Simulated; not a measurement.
# C₃H₁₀OSi: one molecule under many settings

Aim: run C₃H₁₀OSi under a spread of inputs, and see what each costs and gives.

The runs use an electronic-structure code, Gaussian basis; the settings change from run to run.

## 1. The geometry

The geometry comes from an earlier relaxation with PBE0-D4 in a triple-zeta def2 set; it is a stationary point, not always the lowest conformer.

SMILES `CCOC[SiH3]`, 15 atoms, charge 0, spin multiplicity 1.

Atoms are counted from 1 here; the program's logs count them from 0.

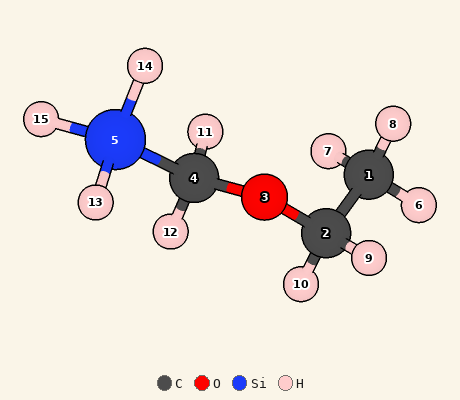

The geometry (carbon dark grey, oxygen red, silicon blue, hydrogen pink); atoms are numbered from 1 in the order of the file.

## 2. CAM-B3LYP/def2-mTZVP

Set apart from the defaults: high accuracy.

Input file in.yaml:

```yaml
crystal:
  periodic: [false, false, false]
  atoms:
    - {symbol: C, position_ang: [-1.560852, -1.574418, -0.224023]}
    - {symbol: C, position_ang: [-0.569060, -0.889588, -1.141058]}
    - {symbol: O, position_ang: [-0.143582, 0.372258, -0.672551]}
    - {symbol: C, position_ang: [0.744681, 0.315392, 0.418124]}
    - {symbol: Si, position_ang: [1.326655, 2.068176, 0.804430]}
    - {symbol: H, position_ang: [-1.910776, -2.503452, -0.680861]}
    - {symbol: H, position_ang: [-1.118105, -1.829451, 0.741043]}
    - {symbol: H, position_ang: [-2.425415, -0.930799, -0.048516]}
    - {symbol: H, position_ang: [-1.028617, -0.697776, -2.113794]}
    - {symbol: H, position_ang: [0.307039, -1.534004, -1.308576]}
    - {symbol: H, position_ang: [0.273709, -0.116413, 1.313695]}
    - {symbol: H, position_ang: [1.614965, -0.319484, 0.183915]}
    - {symbol: H, position_ang: [2.033261, 2.652009, -0.364386]}
    - {symbol: H, position_ang: [0.171187, 2.930498, 1.161726]}
    - {symbol: H, position_ang: [2.263210, 2.006451, 1.960131]}
basis:
  gaussian: {orbitals: def2-mTZVP}
hamiltonian: {xc: {name: CAM-B3LYP}}
accuracy: high
output: {forces: true}
```

The run is started by

```bash
$ dft run in.yaml --threads 4 --pin off --events-out ev --progress --plain --max-ram 10444MiB
```

Standard output:

```text
Functional definition: CAM-B3LYP
  name "CAM-B3LYP"
  cite "Yanai, Tew & Handy, Chem. Phys. Lett. 393, 51 (2004) doi:10.1016/j.cplett.2004.06.011"
  cite "Iikura, Tsuneda, Yanai & Hirao, J. Chem. Phys. 115, 3540 (2001) doi:10.1063/1.1383587"
  cite "Becke, Phys. Rev. A 38, 3098 (1988) doi:10.1103/PhysRevA.38.3098"
  cite "Lee, Yang & Parr, Phys. Rev. B 37, 785 (1988) doi:10.1103/PhysRevB.37.785"
  cite "Vosko, Wilk & Nusair, Can. J. Phys. 58, 1200 (1980) doi:10.1139/p80-159"
  parameter alpha = 0.19
  parameter beta = 0.46
  parameter omega = 0.33/bohr
  parameter ac = 0.81
  # Exact exchange under (alpha + beta erf(omega r))/r, Becke's under what is left of 1/r.
  exchange = (1 - alpha - beta)*b88_x + beta*b88_x_sr(omega) + alpha*exact_x + beta*exact_x_lr(omega)
  correlation = (1 - ac)*vwn5_c + ac*lyp_c
2887 factors; integrals over basis functions are off by at most 1.2e-8 eV
580 factors; integrals over basis functions are off by at most 2.1e-9 eV
mean field evaluation 1: about -13191.0925 eV, gradient 5.4e1 eV
mean field evaluation 2: about -13191.2757 eV, gradient 5.4e1 eV
mean field evaluation 4: about -13197.1779 eV, gradient 3.0e0 eV
mean field evaluation 8: about -13197.3976 eV, gradient 1.5e-1 eV
mean field evaluation 16: about -13197.3976 eV, gradient 6.7e-5 eV
mean field -13197.39764824 eV, -484.9954180554 hartree, gradient 9.3e-8 eV, S^2 0.000000; 0 other end points of the search recorded, 0 dependent functions left out
the calculation of the forces begins
reference -13197.39767444 eV, -484.9954190183 hartree; 25, 25 occupied and 108, 108 virtual orbitals, 2887 factors
Total energy: -13197.39767444 eV, -484.9954190183 hartree
Atom 0 at    -1.560852    -1.574418    -0.224023 Å, force    -0.059367    -0.057083     0.055288 eV/Å
Atom 1 at    -0.569060    -0.889588    -1.141058 Å, force    -0.044462    -0.161613    -0.217444 eV/Å
Atom 2 at    -0.143582     0.372258    -0.672551 Å, force    -0.058332     0.098686    -0.074243 eV/Å
Atom 3 at     0.744681     0.315392     0.418124 Å, force     0.231527    -0.010273     0.297016 eV/Å
Atom 4 at     1.326655     2.068176     0.804430 Å, force     0.039450     0.161256     0.020424 eV/Å
Atom 5 at    -1.910776    -2.503452    -0.680861 Å, force     0.009126     0.050683     0.030459 eV/Å
Atom 6 at    -1.118105    -1.829451     0.741043 Å, force    -0.051463     0.008080    -0.064105 eV/Å
Atom 7 at    -2.425415    -0.930799    -0.048516 Å, force     0.053498    -0.044348    -0.004944 eV/Å
Atom 8 at    -1.028617    -0.697776    -2.113794 Å, force     0.034991    -0.032459     0.071395 eV/Å
Atom 9 at     0.307039    -1.534004    -1.308576 Å, force    -0.067024     0.052154     0.000412 eV/Å
Atom 10 at     0.273709    -0.116413     1.313695 Å, force     0.032877     0.018364    -0.099393 eV/Å
Atom 11 at     1.614965    -0.319484     0.183915 Å, force    -0.090591     0.024235     0.004156 eV/Å
Atom 12 at     2.033261     2.652009    -0.364386 Å, force    -0.057391    -0.050704     0.102708 eV/Å
Atom 13 at     0.171187     2.930498     1.161726 Å, force     0.102420    -0.072414    -0.026832 eV/Å
Atom 14 at     2.263210     2.006451     1.960131 Å, force    -0.075260     0.015437    -0.094896 eV/Å
Dipole moment:     0.001655    -0.349444     0.061982 e Å
```

Wall time 6.5 s (4 threads of Arm Neoverse V2, shared host); peak memory 0.71 GiB.

Largest force 0.377 eV/Å, dipole 1.70 D.

## 3. PBE0-DH/def2-SVP

This run has multiplicity 3, density fitting with cc-pVTZ-jkfit.

Edit in.yaml of step 2 so:

```diff
@@ -19,5 +19,4 @@
 basis:
-  gaussian: {orbitals: def2-mTZVP}
-hamiltonian: {xc: {name: CAM-B3LYP}}
-accuracy: high
-output: {forces: true}
+  gaussian: {orbitals: def2-SVP, fitting: {mean_field: cc-pVTZ-jkfit}}
+magnetization: {spin_polarized: true, initial_magnetization: 2}
+hamiltonian: {xc: {name: PBE0-DH}}
```

Same command.

Standard output:

```text
Functional definition: PBE0-DH
  name "PBE0-DH"
  cite "Brémond & Adamo, J. Chem. Phys. 135, 024106 (2011) doi:10.1063/1.3604569"
  cite "Perdew, Burke & Ernzerhof, Phys. Rev. Lett. 77, 3865 (1996) doi:10.1103/PhysRevLett.77.3865"
  parameter a = 1/2
  parameter c = 1/8
  exchange = (1 - a)*pbe_x + a*exact_x
  correlation = (1 - c)*pbe_c + c*(mp2_os + mp2_ss)
737 factors; integrals over basis functions are off by at most 1.2e-1 eV
mean field evaluation 1: about -13167.3480 eV, gradient 2.4e1 eV
mean field evaluation 2: about -13167.3458 eV, gradient 2.4e1 eV
mean field evaluation 4: about -13170.4147 eV, gradient 2.7e0 eV
mean field evaluation 8: about -13170.5243 eV, gradient 1.5e-1 eV
mean field evaluation 16: about -13170.5280 eV, gradient 1.1e-2 eV
mean field evaluation 32: about -13170.5280 eV, gradient 1.0e-5 eV
mean field -13170.52796822 eV, -484.0079755274 hartree, gradient 4.1e-6 eV, S^2 2.008502; 6 other end points of the search recorded, 0 dependent functions left out
9 core orbitals not correlated: weight in the atoms' cores, before any rotation towards them, 1.000 or more for the frozen orbitals, at most 0.000 for the correlated occupied ones
reference -13170.52799165 eV, -484.0079763887 hartree; 17, 15 occupied and 98, 100 virtual orbitals, 737 factors
second order -24.47079856 eV of doubles, -0.00000000 eV of singles
Total energy: -13173.58684147 eV, -484.1203870463 hartree
```

It took 5 s on 4 threads of Arm Neoverse V2, shared host.

⟨S²⟩ 2.009.

## 4. BHLYP/def2-TZVPP

Options: D3(BJ) dispersion, high accuracy.

Edit in.yaml of step 3 so:

```diff
@@ -19,4 +19,4 @@
 basis:
-  gaussian: {orbitals: def2-SVP, fitting: {mean_field: cc-pVTZ-jkfit}}
-magnetization: {spin_polarized: true, initial_magnetization: 2}
-hamiltonian: {xc: {name: PBE0-DH}}
+  gaussian: {orbitals: def2-TZVPP}
+hamiltonian: {xc: {name: BHLYP}, dispersion: d3bj}
+accuracy: high
```

Launched as before.

Standard output:

```text
Functional definition: BHLYP
  name "BHLYP"
  cite "Becke, J. Chem. Phys. 98, 1372 (1993) doi:10.1063/1.464304"
  cite "Becke, Phys. Rev. A 38, 3098 (1988) doi:10.1103/PhysRevA.38.3098"
  cite "Lee, Yang & Parr, Phys. Rev. B 37, 785 (1988) doi:10.1103/PhysRevB.37.785"
  parameter a = 0.5
  exchange = (1 - a)*b88_x + a*exact_x
  correlation = lyp_c
5574 factors; integrals over basis functions are off by at most 4.3e-8 eV
mean field evaluation 1: about -13191.8729 eV, gradient 5.0e1 eV
mean field evaluation 2: about -13192.9289 eV, gradient 4.5e1 eV
mean field evaluation 4: about -13197.3603 eV, gradient 2.8e0 eV
mean field evaluation 8: about -13197.4990 eV, gradient 1.3e-1 eV
mean field evaluation 16: about -13197.4990 eV, gradient 8.3e-5 eV
mean field -13197.49903953 eV, -484.9991441164 hartree, gradient 3.7e-8 eV, S^2 0.000000; 0 other end points of the search recorded, 0 dependent functions left out
reference -13197.49907582 eV, -484.9991454502 hartree; 25, 25 occupied and 281, 281 virtual orbitals, 5574 factors
Total energy: -13197.87503941 eV, -485.0129618575 hartree
```

Wall time 23 s (4 threads of Arm Neoverse V2, shared host); peak memory 3 GiB.

## 5. PBE0/def2-TZVPD

Set apart from the defaults: high accuracy.

Edit in.yaml of step 4 so:

```diff
@@ -19,4 +19,4 @@
 basis:
-  gaussian: {orbitals: def2-TZVPP}
-hamiltonian: {xc: {name: BHLYP}, dispersion: d3bj}
+  gaussian: {orbitals: def2-TZVPD}
+hamiltonian: {xc: {name: PBE0}}
 accuracy: high
```

The command is unchanged.

Standard output:

```text
Functional definition: PBE0
  name "PBE0"
  cite "Adamo & Barone, J. Chem. Phys. 110, 6158 (1999) doi:10.1063/1.478522"
  cite "Perdew, Burke & Ernzerhof, Phys. Rev. Lett. 77, 3865 (1996) doi:10.1103/PhysRevLett.77.3865"
  parent pbe
  parameter a = 0.25
  parameter kappa = 0.804
  parameter beta = 0.06672455060314922
  exchange = (1 - a)*pbe_x(kappa = kappa, mu = beta*pi^2/3) + a*exact_x
  correlation = pbe_c(beta = beta)
4832 factors; integrals over basis functions are off by at most 3.9e-9 eV
mean field evaluation 1: about -13182.7934 eV, gradient 6.0e1 eV
mean field evaluation 2: about -13178.3678 eV, gradient 7.3e1 eV
mean field evaluation 4: about -13190.7109 eV, gradient 4.8e0 eV
mean field evaluation 8: about -13190.9165 eV, gradient 2.7e-1 eV
mean field evaluation 16: about -13190.9167 eV, gradient 5.1e-5 eV
mean field -13190.91668256 eV, -484.7572469597 hartree, gradient 2.4e-8 eV, S^2 0.000000; 0 other end points of the search recorded, 0 dependent functions left out
reference -13190.91668683 eV, -484.7572471165 hartree; 25, 25 occupied and 259, 259 virtual orbitals, 4832 factors
Total energy: -13190.91668683 eV, -484.7572471165 hartree
```

Wall time 20 s (4 threads of Arm Neoverse V2, shared host); peak memory 2.6 GiB.

## 6. RPA/def2-TZVP

Set apart from the defaults: multiplicity 3, atoms shaken by 0.15 Å, correlated electrons set to outside_noble_gas.

Input file in.yaml:

```yaml
crystal:
  periodic: [false, false, false]
  atoms:
    - {symbol: C, position_ang: [-1.550707, -1.574125, -0.102260]}
    - {symbol: C, position_ang: [-0.713098, -0.860027, -1.210299]}
    - {symbol: O, position_ang: [0.029725, 0.141672, -0.918376]}
    - {symbol: C, position_ang: [0.554149, 0.339975, 0.529488]}
    - {symbol: Si, position_ang: [1.160212, 1.951364, 0.910062]}
    - {symbol: H, position_ang: [-1.828556, -2.761185, -0.676449]}
    - {symbol: H, position_ang: [-0.989563, -1.755232, 0.753492]}
    - {symbol: H, position_ang: [-2.610741, -1.040781, -0.187256]}
    - {symbol: H, position_ang: [-1.038887, -0.473262, -2.046552]}
    - {symbol: H, position_ang: [0.324346, -1.475238, -1.451763]}
    - {symbol: H, position_ang: [0.210022, -0.055380, 1.293046]}
    - {symbol: H, position_ang: [1.854771, -0.456391, 0.104008]}
    - {symbol: H, position_ang: [2.037201, 2.561856, -0.252465]}
    - {symbol: H, position_ang: [-0.054711, 2.739047, 1.161908]}
    - {symbol: H, position_ang: [2.395673, 1.886218, 1.803501]}
basis:
  gaussian: {orbitals: def2-TZVP}
magnetization: {spin_polarized: true, initial_magnetization: 2}
hamiltonian: {xc: {name: HF}}
correlation: {method: rpa, electrons: outside_noble_gas}
```

Same command.

Standard output:

```text
Functional definition: HF
  name "HF"
  cite "Fock, Z. Phys. 61, 126 (1930) doi:10.1007/BF01340294"
  parent pbe
  exchange = exact_x
  correlation = 0
1533 factors; integrals over basis functions are off by at most 1.0e-3 eV
mean field evaluation 1: about -13134.0435 eV, gradient 2.5e1 eV
mean field evaluation 2: about -13134.0580 eV, gradient 2.5e1 eV
mean field evaluation 4: about -13138.9884 eV, gradient 4.9e0 eV
mean field evaluation 8: about -13139.6510 eV, gradient 7.0e-1 eV
mean field evaluation 16: about -13139.8011 eV, gradient 2.2e0 eV
mean field evaluation 32: about -13139.7509 eV, gradient 7.6e-1 eV
mean field evaluation 64: about -13139.7673 eV, gradient 2.6e-1 eV
mean field evaluation 96: about -13139.8020 eV, gradient 2.9e-1 eV
mean field -13139.90748267 eV, -482.8826934390 hartree, gradient 3.6e-6 eV, S^2 2.018413; 4 other end points of the search recorded, 0 dependent functions left out
9 core orbitals not correlated: weight in the atoms' cores, before any rotation towards them, 1.000 or more for the frozen orbitals, at most 0.000 for the correlated occupied ones
reference -13139.90748267 eV, -482.8826934390 hartree; 17, 15 occupied and 195, 197 virtual orbitals, 1533 factors
Total energy: -13168.60096055 eV, -483.9371593021 hartree
```

It took 24 s on 4 threads of Arm Neoverse V2, shared host; peak memory 0.65 GiB.

⟨S²⟩ 2.018.

## 7. r2SCAN50/pcseg-2

Set apart from the defaults: high accuracy.

Input file in.yaml:

```yaml
crystal:
  periodic: [false, false, false]
  atoms:
    - {symbol: C, position_ang: [-1.560852, -1.574418, -0.224023]}
    - {symbol: C, position_ang: [-0.569060, -0.889588, -1.141058]}
    - {symbol: O, position_ang: [-0.143582, 0.372258, -0.672551]}
    - {symbol: C, position_ang: [0.744681, 0.315392, 0.418124]}
    - {symbol: Si, position_ang: [1.326655, 2.068176, 0.804430]}
    - {symbol: H, position_ang: [-1.910776, -2.503452, -0.680861]}
    - {symbol: H, position_ang: [-1.118105, -1.829451, 0.741043]}
    - {symbol: H, position_ang: [-2.425415, -0.930799, -0.048516]}
    - {symbol: H, position_ang: [-1.028617, -0.697776, -2.113794]}
    - {symbol: H, position_ang: [0.307039, -1.534004, -1.308576]}
    - {symbol: H, position_ang: [0.273709, -0.116413, 1.313695]}
    - {symbol: H, position_ang: [1.614965, -0.319484, 0.183915]}
    - {symbol: H, position_ang: [2.033261, 2.652009, -0.364386]}
    - {symbol: H, position_ang: [0.171187, 2.930498, 1.161726]}
    - {symbol: H, position_ang: [2.263210, 2.006451, 1.960131]}
basis:
  gaussian: {orbitals: pcseg-2}
hamiltonian: {xc: {name: r2SCAN50}}
accuracy: high
output: {forces: true}
```

Launched as before.

Standard output:

```text
Functional definition: r2SCAN50
  name "r2SCAN50"
  cite "Bursch, Neugebauer, Ehlert & Grimme, J. Chem. Phys. 156, 134105 (2022) doi:10.1063/5.0086040"
  cite "Furness, Kaplan, Ning, Perdew & Sun, J. Phys. Chem. Lett. 11, 8208 (2020) doi:10.1021/acs.jpclett.0c02405"
  cite "Furness, Kaplan, Ning, Perdew & Sun, J. Phys. Chem. Lett. 11, 9248 (2020) doi:10.1021/acs.jpclett.0c03077"
  parent r2scan
  parameter a = 0.5
  parameter k0 = 0.174
  parameter k1 = 0.065
  parameter a1 = 4.9479
  exchange = (1 - a)*r2scan_x(k0 = k0, k1 = k1, a1 = a1) + a*exact_x
  correlation = r2scan_c
5541 factors; integrals over basis functions are off by at most 2.0e-8 eV
mean field evaluation 1: about -13190.0107 eV, gradient 4.8e1 eV
mean field evaluation 2: about -13191.6290 eV, gradient 4.0e1 eV
mean field evaluation 4: about -13195.2444 eV, gradient 2.4e0 eV
mean field evaluation 8: about -13195.4223 eV, gradient 1.1e-1 eV
mean field evaluation 16: about -13195.4224 eV, gradient 5.2e-5 eV
mean field -13195.42237313 eV, -484.9228280341 hartree, gradient 2.0e-8 eV, S^2 0.000000; 0 other end points of the search recorded, 0 dependent functions left out
the calculation of the forces begins
reference -13195.42237401 eV, -484.9228280664 hartree; 25, 25 occupied and 269, 269 virtual orbitals, 5541 factors
Total energy: -13195.42237401 eV, -484.9228280664 hartree
Atom 0 at    -1.560852    -1.574418    -0.224023 Å, force    -0.047326    -0.008863     0.066827 eV/Å
Atom 1 at    -0.569060    -0.889588    -1.141058 Å, force     0.106247     0.179400    -0.072253 eV/Å
Atom 2 at    -0.143582     0.372258    -0.672551 Å, force     0.164659    -0.566288     0.264931 eV/Å
Atom 3 at     0.744681     0.315392     0.418124 Å, force    -0.086223    -0.106815    -0.097074 eV/Å
Atom 4 at     1.326655     2.068176     0.804430 Å, force    -0.008400     0.012965    -0.008350 eV/Å
Atom 5 at    -1.910776    -2.503452    -0.680861 Å, force     0.123175     0.305417     0.133539 eV/Å
Atom 6 at    -1.118105    -1.829451     0.741043 Å, force    -0.136386     0.088364    -0.315307 eV/Å
Atom 7 at    -2.425415    -0.930799    -0.048516 Å, force     0.284363    -0.202358    -0.060158 eV/Å
Atom 8 at    -1.028617    -0.697776    -2.113794 Å, force     0.155048    -0.069255     0.344327 eV/Å
Atom 9 at     0.307039    -1.534004    -1.308576 Å, force    -0.298145     0.247280     0.072433 eV/Å
Atom 10 at     0.273709    -0.116413     1.313695 Å, force     0.128844     0.147249    -0.330616 eV/Å
Atom 11 at     1.614965    -0.319484     0.183915 Å, force    -0.310831     0.214951     0.051636 eV/Å
Atom 12 at     2.033261     2.652009    -0.364386 Å, force    -0.113746    -0.103489     0.189970 eV/Å
Atom 13 at     0.171187     2.930498     1.161726 Å, force     0.187518    -0.146386    -0.055574 eV/Å
Atom 14 at     2.263210     2.006451     1.960131 Å, force    -0.148798     0.007829    -0.184331 eV/Å
Dipole moment:    -0.002250    -0.355999     0.061225 e Å
```

It took 35 s on 4 threads of Arm Neoverse V2, shared host; peak memory 2.8 GiB.

Largest force 0.647 eV/Å, dipole 1.74 D.

## 8. BLYP/aug-cc-pVTZ

This run has charge +1, multiplicity 2, coordinates scaled by 0.92, D4 dispersion.

Input file in.yaml:

```yaml
crystal:
  periodic: [false, false, false]
  atoms:
    - {symbol: C, position_ang: [-1.435984, -1.448464, -0.206101]}
    - {symbol: C, position_ang: [-0.523536, -0.818421, -1.049774]}
    - {symbol: O, position_ang: [-0.132096, 0.342478, -0.618747]}
    - {symbol: C, position_ang: [0.685106, 0.290161, 0.384674]}
    - {symbol: Si, position_ang: [1.220523, 1.902722, 0.740076]}
    - {symbol: H, position_ang: [-1.757913, -2.303176, -0.626392]}
    - {symbol: H, position_ang: [-1.028657, -1.683095, 0.681760]}
    - {symbol: H, position_ang: [-2.231382, -0.856335, -0.044635]}
    - {symbol: H, position_ang: [-0.946328, -0.641954, -1.944691]}
    - {symbol: H, position_ang: [0.282476, -1.411284, -1.203890]}
    - {symbol: H, position_ang: [0.251813, -0.107100, 1.208599]}
    - {symbol: H, position_ang: [1.485768, -0.293926, 0.169202]}
    - {symbol: H, position_ang: [1.870600, 2.439848, -0.335235]}
    - {symbol: H, position_ang: [0.157492, 2.696058, 1.068788]}
    - {symbol: H, position_ang: [2.082153, 1.845935, 1.803320]}
basis:
  gaussian: {orbitals: aug-cc-pVTZ}
total_charge: 1
magnetization: {spin_polarized: true, initial_magnetization: 1}
hamiltonian: {xc: {name: BLYP}, dispersion: d4}
```

The command is unchanged.

Standard output:

```text
Functional definition: BLYP
  name "BLYP"
  cite "Becke, Phys. Rev. A 38, 3098 (1988) doi:10.1103/PhysRevA.38.3098"
  cite "Lee, Yang & Parr, Phys. Rev. B 37, 785 (1988) doi:10.1103/PhysRevB.37.785"
  parameter beta = 0.0042
  parameter a = 0.04918
  parameter b = 0.132
  parameter c = 0.2533
  parameter d = 0.349
  exchange = b88_x(beta = beta)
  correlation = lyp_c(a = a, b = b, c = c, d = d)
1784 factors; their error is unknown
mean field evaluation 1: about -13148.5110 eV, gradient 8.9e1 eV
mean field evaluation 2: about -12677.7509 eV, gradient 2.6e2 eV
mean field evaluation 4: about -13173.1479 eV, gradient 5.6e1 eV
mean field evaluation 8: about -13185.4176 eV, gradient 1.5e0 eV
mean field evaluation 16: about -13185.3876 eV, gradient 4.9e-2 eV
mean field evaluation 32: about -13185.3592 eV, gradient 1.1e0 eV
mean field -13185.38758676 eV, -484.5540564366 hartree, gradient 3.0e-5 eV, S^2 0.751691; 8 other end points of the search recorded, 0 dependent functions left out
reference -13185.38800407 eV, -484.5540717726 hartree; 25, 24 occupied and 439, 440 virtual orbitals, 1784 factors
Total energy: -13185.95911036 eV, -484.5750595417 hartree
```

Run time: 27 s. Hardware: 4 threads of Arm Neoverse V2, shared host; peak memory 1.8 GiB.

⟨S²⟩ 0.752.

(Part 1 of 2 ends here.)
